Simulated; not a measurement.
# In_S in InS: formation energy and charge states

In on an S site (In_S) in InS (Pnnm), in a supercell of 48 atoms. The total energies were computed with PBEsol. Zero on the horizontal axis is the valence edge.

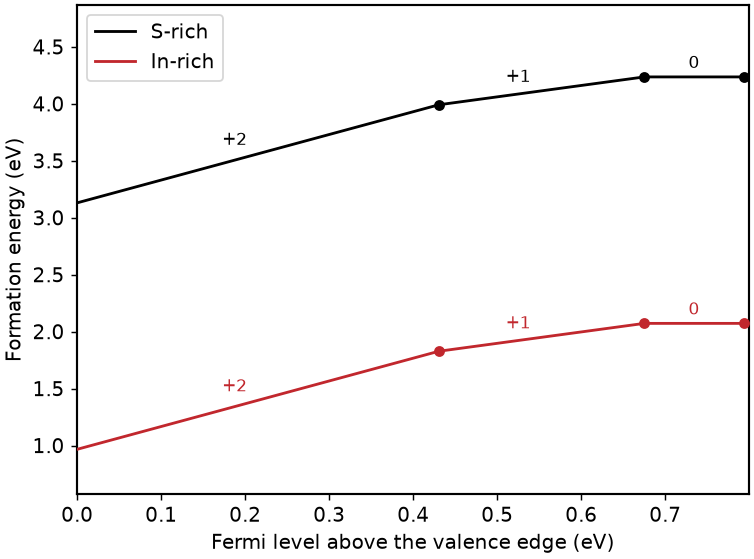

As the Fermi level rises through the gap, the lowest state goes +2 → +1 → 0 → −1. The transition levels are ε(+2/+1) = 0.43 eV, ε(+1/0) = 0.68 eV and ε(0/−1) = 0.79 eV, counted from the valence edge. ε(+1/0) and ε(0/−1) lie so close to a band edge that a cell of 48 atoms can't tell them from shallow levels. Going from S-rich to In-rich conditions lowers all formation energies by 2.16 eV and leaves the transition levels where they are. Compounds other than the host aren't considered in these limits. Charge states from +2 to −2 were run. In charge state −2 carriers would sit in a band of the host, so it is left out. Charged states carry corrections for the periodic images and the potential's zero, of up to 0.60 eV. PBEsol gives a gap of 0.80 eV, probably less than the measured one, and it can misplace deep levels by several tenths of an eV.

Wall times in the study that this comes from, which may hold more runs than are used here, all on 4 threads of AMD EPYC 9R45 (Zen 5), shared host:

| run | level | formula | atoms | charge | k-mesh | cutoff | runs | wall time |
| --- | --- | --- | --- | --- | --- | --- | --- | --- |
| cell relaxation | PBEsol | InS | 8 | 0 | 6×3×7 | 420 eV | 1 | 9.2 s |
| DFPT phonons | PBEsol | InS | 8 | 0 | 6×3×6 | 420 eV | 1 | 77 s |
| relaxation of atoms | PBEsol, spin-polarised | In25S23 | 48 | -2 to +2 | 1×1×1 | 420 eV | 3 | 59 s to 2.3 min each |
| relaxation of atoms | PBEsol | In25S23 | 48 | -1 to +1 | 1×1×1 | 420 eV | 2 | 28 to 41 s each |
| relaxation of atoms | PBEsol | InS | 24 | 0 | 2×1×1 | 420 eV | 1 | 3.4 s |
| SCF and fields at the nuclei, from a saved state | PBEsol, spin-polarised | In25S23 | 48 | -2 to +2 | 1×1×1 | 420 eV | 3 | 12 to 13 s each |
| SCF, from a saved state | PBEsol | In25S23 | 48 | -1 to +1 | 1×1×1 | 420 eV | 2 | 4.5 to 5.2 s each |
| SCF and bands | PBEsol | InS | 24 | 0 | 2×1×1 | 420 eV | 1 | 3.7 min |
| place-levels (post-processing) | PBEsol | In25S23 | 48 | 0 | – | – | 1 | 0.23 s |

Each time is that of one step. Some steps read the files of earlier runs, which need not all be listed here.
